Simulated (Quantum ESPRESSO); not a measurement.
# Bands by layer and vacuum level of the (100) face of bcc Na (8-atom slab), part 3 of 9

Aim: the bands that angle-resolved photoemission would see on the (100) face of bcc Na (8-atom slab), and the vacuum level.

Quantum ESPRESSO 7.5; DFT, PBEsol, plane waves, ultrasoft GBRV pseudopotentials, scalar-relativistic.

So far, work function, upper face (eV): step 4 (planar potential and vacuum level) 2.63.

## Step 5: Projected DOS and spectra

projwfc.x splits the states by atom and shell, which the spectra need, since each shell has its own cross section.

projwfc.in reads:

```
&projwfc
  prefix = 'pes'
  outdir = './tmp'
  filpdos = 'pes'
  ngauss = 0
  degauss = 0.01102
  DeltaE = 0.05
  Emin = -30.14
  Emax = 11.86
/
```

Launch:

```console
$ OMP_NUM_THREADS=1 mpirun -n 4 projwfc.x -in projwfc.in > projwfc.out
```

Output:

```text
[banner, memory and clock lines left out]
Program PROJWFC v.7.5 starts

          URL

     ./tmp/pes.save/

     IMPORTANT: XC functional enforced from input :
     Exchange-correlation= PBESOL
                           (   1   4  10   8   0   0   0)
     Any further DFT definition will be discarded
     Please, verify this is what you really want

     Gaussian broadening (read from input): ngauss,degauss=   0    0.011020

     Calling projwave ....
     one sub-group per band group will be used

     linear algebra parallelized on   4 procs

  Problem Sizes
  natomwfc =           40
  nx       =           20
  nbnd     =           54
  nkstot   =           21
  npwx     =         3738
  nkb      =          104

     Atomic states used for projection
     (read from pseudopotential files):

     state #   1: atom   1 (Na ), wfc  1 (l=0 m= 1)
     state #   2: atom   1 (Na ), wfc  2 (l=1 m= 1)
     state #   3: atom   1 (Na ), wfc  2 (l=1 m= 2)
     state #   4: atom   1 (Na ), wfc  2 (l=1 m= 3)
     state #   5: atom   1 (Na ), wfc  3 (l=0 m= 1)
     state #   6: atom   2 (Na ), wfc  1 (l=0 m= 1)
     state #   7: atom   2 (Na ), wfc  2 (l=1 m= 1)
     state #   8: atom   2 (Na ), wfc  2 (l=1 m= 2)
     state #   9: atom   2 (Na ), wfc  2 (l=1 m= 3)
     state #  10: atom   2 (Na ), wfc  3 (l=0 m= 1)
     state #  11: atom   3 (Na ), wfc  1 (l=0 m= 1)
     state #  12: atom   3 (Na ), wfc  2 (l=1 m= 1)
     state #  13: atom   3 (Na ), wfc  2 (l=1 m= 2)
     state #  14: atom   3 (Na ), wfc  2 (l=1 m= 3)
     state #  15: atom   3 (Na ), wfc  3 (l=0 m= 1)
     state #  16: atom   4 (Na ), wfc  1 (l=0 m= 1)
[...]
state #  33: atom   7 (Na ), wfc  2 (l=1 m= 2)
     state #  34: atom   7 (Na ), wfc  2 (l=1 m= 3)
     state #  35: atom   7 (Na ), wfc  3 (l=0 m= 1)
     state #  36: atom   8 (Na ), wfc  1 (l=0 m= 1)
     state #  37: atom   8 (Na ), wfc  2 (l=1 m= 1)
     state #  38: atom   8 (Na ), wfc  2 (l=1 m= 2)
     state #  39: atom   8 (Na ), wfc  2 (l=1 m= 3)
     state #  40: atom   8 (Na ), wfc  3 (l=0 m= 1)

 k =   0.0000000000  0.0000000000  0.0000000000
==== e(   1) =   -53.32415 eV ====
     psi = 0.497*[#   1]+0.497*[#  36]+0.003*[#  10]+0.003*[#  35]
    |psi|^2 = 1.000
==== e(   2) =   -53.32415 eV ====
     psi = 0.497*[#   1]+0.497*[#  36]+0.003*[#  10]+0.003*[#  35]
    |psi|^2 = 1.000
==== e(   3) =   -52.94831 eV ====
     psi = 0.490*[#  11]+0.490*[#  26]+0.004*[#   6]+0.004*[#  31]+0.003*[#  10]
          +0.003*[#  35]+0.002*[#  20]+0.002*[#  25]
    |psi|^2 = 1.000
==== e(   4) =   -52.94831 eV ====
     psi = 0.489*[#  11]+0.489*[#  26]+0.004*[#   6]+0.004*[#  31]+0.003*[#  20]
          +0.003*[#  25]+0.003*[#  10]+0.003*[#  35]
    |psi|^2 = 1.000
==== e(   5) =   -52.94013 eV ====
     psi = 0.491*[#   6]+0.491*[#  31]+0.004*[#  11]+0.004*[#  26]+0.003*[#  15]
          +0.003*[#  30]+0.002*[#   5]+0.002*[#  40]
    |psi|^2 = 1.000
==== e(   6) =   -52.94013 eV ====
     psi = 0.491*[#   6]+0.491*[#  31]+0.004*[#  11]+0.004*[#  26]+0.003*[#  15]
          +0.003*[#  30]+0.002*[#   5]+0.002*[#  40]
    |psi|^2 = 1.000
==== e(   7) =   -52.93113 eV ====
     psi = 0.494*[#  16]+0.494*[#  21]+0.003*[#  20]+0.003*[#  25]+0.002*[#  15]
          +0.002*[#  30]
    |psi|^2 = 1.000
==== e(   8) =   -52.92976 eV ====
     psi = 0.494*[#  16]+0.494*[#  21]+0.003*[#  15]+0.003*[#  30]+0.002*[#  20]
          +0.002*[#  25]
    |psi|^2 = 1.000
==== e(   9) =   -25.41460 eV ====
     psi = 0.500*[#   2]+0.500*[#  37]
    |psi|^2 = 1.000
==== e(  10) =   -25.41460 eV ====
     psi = 0.500*[#   2]+0.500*[#  37]
    |psi|^2 = 1.000
==== e(  11) =   -25.39859 eV ====
     psi = 0.250*[#   3]+0.250*[#   4]+0.250*[#  38]+0.250*[#  39]
    |psi|^2 = 1.000
==== e(  12) =   -25.39859 eV ====
     psi = 0.250*[#   3]+0.250*[#   4]+0.250*[#  38]+0.250*[#  39]
    |psi|^2 = 1.000
==== e(  13) =   -25.39859 eV ====
     psi = 0.250*[#   3]+0.250*[#   4]+0.250*[#  38]+0.250*[#  39]
    |psi|^2 = 1.000
==== e(  14) =   -25.39859 eV ====
     psi = 0.250*[#   3]+0.250*[#   4]+0.250*[#  38]+0.250*[#  39]
    |psi|^2 = 1.000
==== e(  15) =   -25.03775 eV ====
     psi = 0.403*[#  12]+0.403*[#  27]+0.080*[#   7]+0.080*[#  32]+0.017*[#  17]
          +0.017*[#  22]
    |psi|^2 = 1.000
==== e(  16) =   -25.03746 eV ====
     psi = 0.399*[#  12]+0.399*[#  27]+0.082*[#   7]+0.082*[#  32]+0.019*[#  17]
          +0.019*[#  22]
    |psi|^2 = 1.000
[...]
psi = 0.188*[#  13]+0.188*[#  14]+0.188*[#  28]+0.188*[#  29]+0.042*[#   8]
          +0.042*[#   9]+0.042*[#  33]+0.042*[#  34]+0.020*[#  18]+0.020*[#  19]
          +0.020*[#  23]+0.020*[#  24]
[...]
psi = 0.188*[#  13]+0.188*[#  14]+0.188*[#  28]+0.188*[#  29]+0.042*[#   8]
          +0.042*[#   9]+0.042*[#  33]+0.042*[#  34]+0.020*[#  18]+0.020*[#  19]
          +0.020*[#  23]+0.020*[#  24]
[...]
psi = 0.195*[#  13]+0.195*[#  14]+0.195*[#  28]+0.195*[#  29]+0.048*[#   8]
          +0.048*[#   9]+0.048*[#  33]+0.048*[#  34]+0.007*[#  18]+0.007*[#  19]
          +0.007*[#  23]+0.007*[#  24]
[...]
psi = 0.195*[#  13]+0.195*[#  14]+0.195*[#  28]+0.195*[#  29]+0.048*[#   8]
          +0.048*[#   9]+0.048*[#  33]+0.048*[#  34]+0.007*[#  18]+0.007*[#  19]
          +0.007*[#  23]+0.007*[#  24]
[...]
psi = 0.355*[#   7]+0.355*[#  32]+0.103*[#  17]+0.103*[#  22]+0.041*[#  12]
          +0.041*[#  27]
[...]
psi = 0.411*[#   7]+0.411*[#  32]+0.064*[#  12]+0.064*[#  27]+0.024*[#  17]
          +0.024*[#  22]
[...]
psi = 0.179*[#   8]+0.179*[#   9]+0.179*[#  33]+0.179*[#  34]+0.056*[#  18]
          +0.056*[#  19]+0.056*[#  23]+0.056*[#  24]+0.016*[#  13]+0.016*[#  14]
          +0.016*[#  28]+0.016*[#  29]
[...]
psi = 0.179*[#   8]+0.179*[#   9]+0.179*[#  33]+0.179*[#  34]+0.056*[#  18]
          +0.056*[#  19]+0.056*[#  23]+0.056*[#  24]+0.016*[#  13]+0.016*[#  14]
          +0.016*[#  28]+0.016*[#  29]
[...]
+0.043*[#  14]+0.043*[#  28]+0.043*[#  29]+0.007*[#  18]+0.007*[#  19]
          +0.007*[#  23]+0.007*[#  24]
[...]
+0.043*[#  14]+0.043*[#  28]+0.043*[#  29]+0.007*[#  18]+0.007*[#  19]
          +0.007*[#  23]+0.007*[#  24]
[...]
+0.060*[#  27]
[...]
+0.046*[#  14]+0.046*[#  28]+0.046*[#  29]+0.029*[#   8]+0.029*[#   9]
          +0.029*[#  33]+0.029*[#  34]
[...]
+0.046*[#  14]+0.046*[#  28]+0.046*[#  29]+0.029*[#   8]+0.029*[#   9]
          +0.029*[#  33]+0.029*[#  34]
[...]
+0.002*[#  30]
[...]
+0.002*[#  40]
[...]
psi = 0.002*[#  15]+0.002*[#  30]
[...]
+0.002*[#  40]
[...]
psi = 0.002*[#  15]+0.002*[#  30]
[...]
k =   0.0000000000  0.2000000000  0.0000000000
[...]
psi = 0.498*[#   1]+0.498*[#  36]+0.002*[#  10]+0.002*[#  35]
[...]
psi = 0.498*[#   1]+0.498*[#  36]+0.002*[#  10]+0.002*[#  35]
[...]
psi = 0.500*[#   2]+0.500*[#  37]
[...]
psi = 0.500*[#   2]+0.500*[#  37]
[...]
psi = 0.250*[#   3]+0.250*[#   4]+0.250*[#  38]+0.250*[#  39]
[...]
psi = 0.250*[#   3]+0.250*[#   4]+0.250*[#  38]+0.250*[#  39]
[...]
+0.002*[#  13]+0.002*[#  14]+0.002*[#  28]+0.002*[#  29]
[...]
+0.002*[#  11]+0.002*[#  26]+0.001*[#   6]+0.001*[#  31]
[...]
+0.002*[#  11]+0.002*[#  26]+0.001*[#   1]+0.001*[#  36]
[...]
psi = 0.002*[#  10]+0.002*[#  35]
[...]
psi = 0.002*[#  15]+0.002*[#  30]
[...]
k =   0.0000000000  0.3000000000  0.0000000000
[...]
psi = 0.500*[#   2]+0.500*[#  37]
[...]
psi = 0.500*[#   2]+0.500*[#  37]
[...]
+0.011*[#  18]+0.011*[#  19]+0.011*[#  23]+0.011*[#  24]
[...]
+0.042*[#  17]+0.042*[#  22]+0.011*[#  12]+0.011*[#  27]
[...]
+0.033*[#   8]+0.033*[#   9]+0.033*[#  33]+0.033*[#  34]
[...]
+0.002*[#   8]+0.002*[#   9]+0.002*[#  33]+0.002*[#  34]
[...]
psi = 0.002*[#  10]+0.002*[#  35]
[...]
k =   0.0000000000  0.4000000000  0.0000000000
[...]
psi = 0.500*[#   1]+0.500*[#  36]
[...]
psi = 0.500*[#   1]+0.500*[#  36]
[...]
psi = 0.498*[#  11]+0.498*[#  26]
[...]
+0.051*[#  23]+0.051*[#  24]+0.024*[#  12]+0.024*[#  27]
[...]
+0.021*[#  13]+0.021*[#  14]+0.021*[#  28]+0.021*[#  29]
[...]
k =   0.0000000000 -0.5000000000  0.0000000000
[...]
k =   0.1000000000  0.1000000000  0.0000000000
[...]
+0.007*[#  23]+0.007*[#  24]
[...]
+0.033*[#  33]+0.033*[#  34]
[...]
+0.001*[#  33]+0.001*[#  34]
[...]
+0.001*[#  11]+0.001*[#  26]
[...]
+0.001*[#  11]+0.001*[#  26]
[...]
k =   0.1000000000  0.2000000000  0.0000000000
[...]
+0.013*[#  17]+0.013*[#  22]+0.005*[#  12]+0.005*[#  27]
[...]
+0.007*[#  23]+0.007*[#  24]+0.006*[#  17]+0.006*[#  22]
[...]
+0.002*[#  11]+0.002*[#  26]+0.001*[#   6]+0.001*[#  31]
[...]
+0.001*[#  11]+0.001*[#  26]+0.001*[#   1]+0.001*[#  36]
[...]
k =   0.1000000000  0.3000000000  0.0000000000
[...]
+0.009*[#  18]+0.009*[#  19]+0.009*[#  23]+0.009*[#  24]
[...]
+0.019*[#  23]+0.019*[#  24]+0.004*[#  17]+0.004*[#  22]
[...]
+0.001*[#  11]+0.001*[#  26]
[...]
k =   0.1000000000  0.4000000000  0.0000000000
[...]
[... cut ...]
023*[#  20]+0.023*[#  25]+0.001*[#   6]+0.001*[#  31]
          +0.001*[#  11]+0.001*[#  26]
[...]
+0.001*[#  11]+0.001*[#  26]
[...]
k =   0.2000000000  0.3000000000  0.0000000000
[...]
psi = 0.250*[#   3]+0.250*[#   4]+0.250*[#  38]+0.250*[#  39]
[...]
+0.061*[#  25]
[...]
+0.047*[#  40]
[...]
+0.010*[#  25]
[...]
+0.006*[#  25]
[...]
+0.017*[#  40]
[...]
+0.002*[#  40]
[...]
psi = 0.006*[#  10]+0.006*[#  35]+0.002*[#   5]+0.002*[#  40]
[...]
psi = 0.002*[#  15]+0.002*[#  30]+0.002*[#  10]+0.002*[#  35]
[...]
k =   0.2000000000  0.4000000000  0.0000000000
[...]
psi = 0.499*[#   1]+0.499*[#  36]
[...]
psi = 0.498*[#  11]+0.498*[#  26]
[...]
psi = 0.499*[#  11]+0.499*[#  26]
[...]
psi = 0.499*[#   6]+0.499*[#  31]
[...]
psi = 0.499*[#   6]+0.499*[#  31]
[...]
psi = 0.499*[#  16]+0.499*[#  21]
[...]
psi = 0.499*[#  16]+0.499*[#  21]+0.001*[#  20]+0.001*[#  25]
[...]
psi = 0.500*[#   2]+0.500*[#  37]
[...]
psi = 0.500*[#   2]+0.500*[#  37]
[...]
psi = 0.250*[#   3]+0.250*[#   4]+0.250*[#  38]+0.250*[#  39]
[...]
psi = 0.250*[#   3]+0.250*[#   4]+0.250*[#  38]+0.250*[#  39]
[...]
psi = 0.250*[#   3]+0.250*[#   4]+0.250*[#  38]+0.250*[#  39]
[...]
psi = 0.250*[#   3]+0.250*[#   4]+0.250*[#  38]+0.250*[#  39]
[...]
+0.006*[#  19]+0.006*[#  23]+0.006*[#  24]
[...]
+0.007*[#  24]+0.006*[#  12]+0.006*[#  27]
[...]
+0.007*[#  29]+0.004*[#  17]+0.004*[#  22]
[...]
+0.009*[#  18]+0.009*[#  19]+0.009*[#  23]+0.009*[#  24]
    |psi|^2 = 1.000
==== e(  19) =   -25.03525 eV ====
     psi = 0.178*[#  13]+0.178*[#  14]+0.178*[#  28]+0.178*[#  29]+0.029*[#  18]
[...]
+0.013*[#  22]+0.010*[#   7]+0.010*[#  32]
    |psi|^2 = 1.000
==== e(  20) =   -25.03423 eV ====
     psi = 0.185*[#  13]+0.185*[#  14]+0.185*[#  28]+0.185*[#  29]+0.050*[#  12]
[...]
+0.011*[#  32]
    |psi|^2 = 1.000
==== e(  21) =   -25.02455 eV ====
     psi = 0.170*[#   7]+0.170*[#  32]+0.142*[#   8]+0.142*[#   9]+0.142*[#  33]
[...]
+0.004*[#  29]+0.004*[#  12]+0.004*[#  27]
    |psi|^2 = 1.000
==== e(  22) =   -25.02446 eV ====
     psi = 0.221*[#   7]+0.221*[#  32]+0.129*[#   8]+0.129*[#   9]+0.129*[#  33]
[...]
+0.004*[#  23]+0.004*[#  24]+0.003*[#  13]+0.003*[#  14]+0.003*[#  28]
          +0.003*[#  29]+0.003*[#  17]+0.003*[#  22]
    |psi|^2 = 1.000
==== e(  23) =   -25.02250 eV ====
     psi = 0.184*[#   7]+0.184*[#  32]+0.105*[#  17]+0.105*[#  22]+0.052*[#  18]
          +0.052*[#  19]+0.052*[#  23]+0.052*[#  24]+0.028*[#   8]+0.028*[#   9]
          +0.028*[#  33]+0.028*[#  34]+0.025*[#  13]+0.025*[#  14]+0.025*[#  28]
          +0.025*[#  29]
    |psi|^2 = 1.000
==== e(  24) =   -25.02222 eV ====
     psi = 0.148*[#   8]+0.148*[#   9]+0.148*[#  33]+0.148*[#  34]+0.051*[#   7]
          +0.051*[#  32]+0.044*[#  18]+0.044*[#  19]+0.044*[#  23]+0.044*[#  24]
          +0.021*[#  13]+0.021*[#  14]+0.021*[#  28]+0.021*[#  29]+0.020*[#  12]
          +0.020*[#  27]+0.002*[#  17]+0.002*[#  22]
    |psi|^2 = 1.000
==== e(  25) =   -25.02175 eV ====
     psi = 0.177*[#   8]+0.177*[#   9]+0.177*[#  33]+0.177*[#  34]+0.040*[#  13]
          +0.040*[#  14]+0.040*[#  28]+0.040*[#  29]+0.031*[#  12]+0.031*[#  27]
          +0.015*[#   7]+0.015*[#  32]+0.007*[#  17]+0.007*[#  22]+0.006*[#  18]
          +0.006*[#  19]+0.006*[#  23]+0.006*[#  24]
    |psi|^2 = 1.000
==== e(  26) =   -25.02158 eV ====
     psi = 0.110*[#   7]+0.110*[#  32]+0.096*[#   8]+0.096*[#   9]+0.096*[#  33]
          +0.096*[#  34]+0.058*[#  13]+0.058*[#  14]+0.058*[#  28]+0.058*[#  29]
          +0.026*[#  18]+0.026*[#  19]+0.02
```

The job ended after 1.4 s (4 MPI ranks of Arm Neoverse V2, shared host).

This step gave:

| Item | Value |
| --- | --- |
| zero of energy | Fermi level |
| share of occupied states in no projected shell | 0.0054 of the occupied states in the window |
| DOS at the Fermi level | 4.456 states/eV/cell |

The DOS has structure finer than the step of the table below, so its rows give means over 2.5 eV, whole bins alone (the curve runs from -27.3 to 3.53 eV). Peaks (eV: height): total -24.87: 130; Na 3s -1.37: 3.19, -0.67: 4.10, -0.07: 4.05, 0.53: 3.88; Na 3p* 2.43: 6.34, 3.13: 7.12; Na 2p -24.87: 131.

* holds the states left over by the projection beside any projected weight of its own. DOS against E, zero at the Fermi level; means over each step; values in states/eV/cell:

```tsv
E (eV)	total	Na 3s	Na 3p*	Na 2p
-25.0	19.2	0.00784	0	19.2
-22.5	0	0	0	0
-20.0	0	0	0	0
-17.5	0	0	0	0
-15.0	0	0	0	0
-12.5	0	0	0	0
-10.0	0	0	0	0
-7.5	0	0	0	0
-5.0	0	0	0	0
-2.5	1.41	1.40	0.0152	0
0.0	4.18	3.23	0.952	0
```

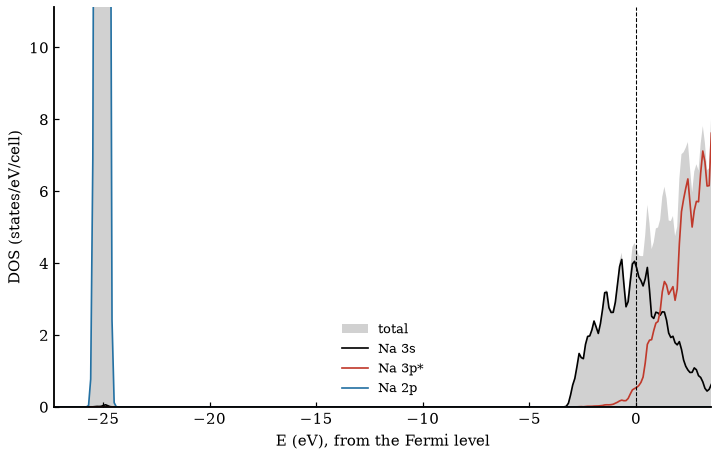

DOS against E. The peaks of deep states run off the scale.

Simulated valence spectra by photon energy, shown to 13 eV, since a deeper line would dwarf them at some energies; the 100 % can be that line's tail at the edge; this run's widths, added to any smearing of the DOS itself: Gaussian 0.3 eV, Lorentzian 0.2 eV plus 0.08 an eV of depth. Intensity against binding energy, zero at the Fermi level; values in % of the maximum within 13 eV:

```tsv
binding energy (eV)	21.2 eV	150 eV	900 eV	1486.7 eV	5414.7 eV
0	61.2	69.4	61.9	60.9	59.8
2	54.0	63.3	60.2	60.3	61.0
4	2.09	30.8	8.54	5.85	3.24
6	0.528	36.2	8.29	4.88	1.54
8	0.246	44.8	9.93	5.66	1.45
10	0.143	57.2	12.6	7.07	1.67
12	-	75.7	16.6	9.30	2.12
```

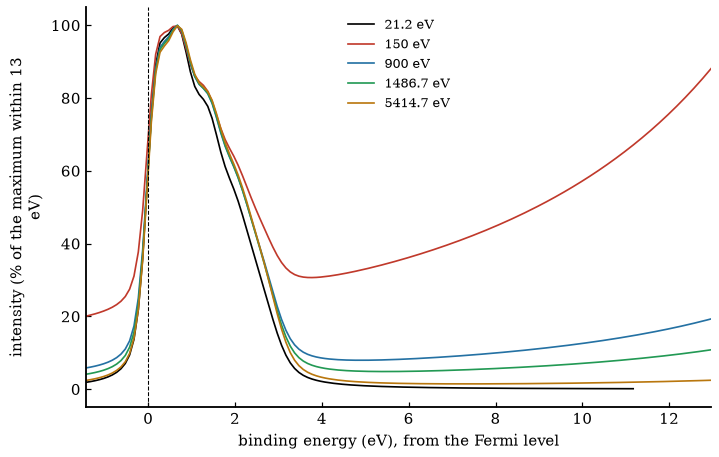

Intensity against binding energy.

Maxima picked by a test of local sharpness, so broad peaks and shoulders can be missing; peaks within 0.45 eV of a curve's cut are left out. Valence peaks, by row:

```tsv
photon energy (eV)	binding energy (eV)	height (% of the maximum within 13 eV)	main shell	its share (%)
21.2	0.646	100	Na 3s	98.97
150	25.15	10311	Na 2p	100
150	0.646	100	Na 3s	76.67
900	25.05	2217	Na 2p	99.99
900	0.696	100	Na 3s	94.95
1487	25	1237	Na 2p	99.99
1487	0.696	100	Na 3s	97.18
5415	25	271.3	Na 2p	99.93
5415	0.696	100	Na 3s	99.38
```

Sums over each group's atoms; left-over states aren't shared out by site. Site centres, by row:

```tsv
group	element	shell	occupied states	centre of occupied part (eV)	centre up to the window's top (eV)
layer 1	Na	3s	0.9568	-1.05	0.07188
layer 1	Na	2p	5.997	-25.26	-25.26
layer 2	Na	3s	0.9535	-1.406	-0.1259
layer 2	Na	2p	5.991	-24.88	-24.88
layer 3	Na	3s	0.9764	-1.33	-0.1279
layer 3	Na	2p	5.994	-24.89	-24.89
middle	Na	3s	1.93	-1.324	-0.1143
middle	Na	2p	12	-24.87	-24.87
other layers	Na	3s	2.887	-1.262	-0.05844
other layers	Na	2p	17.98	-25.01	-25.01
```

The spectra weight each projected shell by its atomic cross section (Dirac–Hartree–Slater) and angular factor, for linear light with the analyser at 0° from the polarisation. Broadening, on top of any smearing of the DOS itself: a Gaussian of 0.3 eV and a Lorentzian of 0.2 eV plus 0.08 times the binding energy (full widths), Fermi edge at 300 K. Each atom is damped by exp[−depth/(λ cos θ)], θ = 75° from the normal, λ from the universal curve. Curves are cut 10 eV under the photon energy, above any shell that the free atom's threshold puts out of reach, or at the lower edge of the window: 11.2 eV at 21.2 eV, 27.3 eV at 150 eV, 27.3 eV at 900 eV, 27.3 eV at 1486.7 eV and 27.3 eV at 5414.7 eV. A star in tables and legends marks shells that hold the states left over by the projection (0.5 % of the filled ones), a stand-in for orbitals that the files don't project on. Dipole terms alone, which is rough above 3 keV; no background, satellites or final-state effects.

Share of each shell in the spectrum's area (%), by photon energy:

```tsv
shell	21.2 eV	150 eV	900 eV	1486.7 eV	5414.7 eV
Na 3s	99.1	0.5	2.9	5.3	21.0
Na 2p	0.0	99.5	97.1	94.7	79.0
```

At the Fermi level the DOS is 4.46 states/eV a cell, and on the broadened curves Na 3s holds 88 % of the total there.

[end of part 3 of 9]

[Logs are printed without paths, hosts, clocks, repeated set-up lines and the standing remarks that a program may print on its own settings, such as how far it seeks lower states.]

[Hosts, paths, dates, database ids (printed as entryN), source tags and the programs' standing remarks are cut or masked in the printed files.]

[Maps of the electrostatic potential energy from the unnamed code leave out the sawtooth potential of an applied field or a dipole correction, so their vacuum need not be flat; work functions include it.]
